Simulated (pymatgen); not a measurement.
# X-ray and neutron powder patterns of CaHBr

CaHBr (space group P4/nmm, No. 129); a = 3.858 Å and c = 7.911 Å. The two patterns below are simulations from the same structure, for Cu Kα radiation (1.5418 Å) and neutrons of 1 Å (without magnetic scattering). The axis Q = 4π sin θ/λ doesn’t depend on the wavelength, so lines of the same planes stand at the same place.

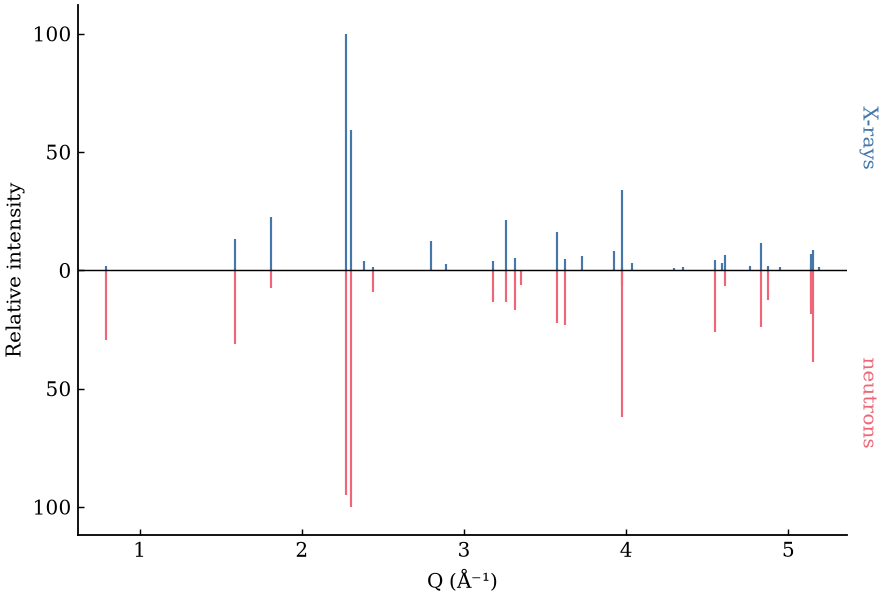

In the range that both cover, (102) (d = 2.762 Å) is the strongest line with X-rays and (110) (d = 2.728 Å) with neutrons. (110) goes from 59 % with X-rays to 100 % with neutrons. X-rays scatter from electrons, so Br with 35 of them outweighs H with 1, and the atoms' scattering falls off towards high Q. Neutrons scatter from nuclei, without such a fall-off, and with scattering lengths that have nothing to do with the number of electrons: 6.8 fm for Br, 4.7 fm for Ca and −3.7 fm for H. The negative sign of H means a phase opposite to that of the other nuclei. The X-ray pattern was computed with the atoms at rest, the neutron pattern with B factors of 0.3 to 0.6 Å². Both patterns are scaled to their strongest line in the range shown, and some weak lines are left out.

What the underlying runs cost (pymatgen, CaHBr), all on 1 thread of Intel Xeon 6975P-C (Granite Rapids), shared host:

| run | wall time |
| --- | --- |
| X-ray powder pattern | 1.2 s |
| neutron powder pattern | 1.3 s |
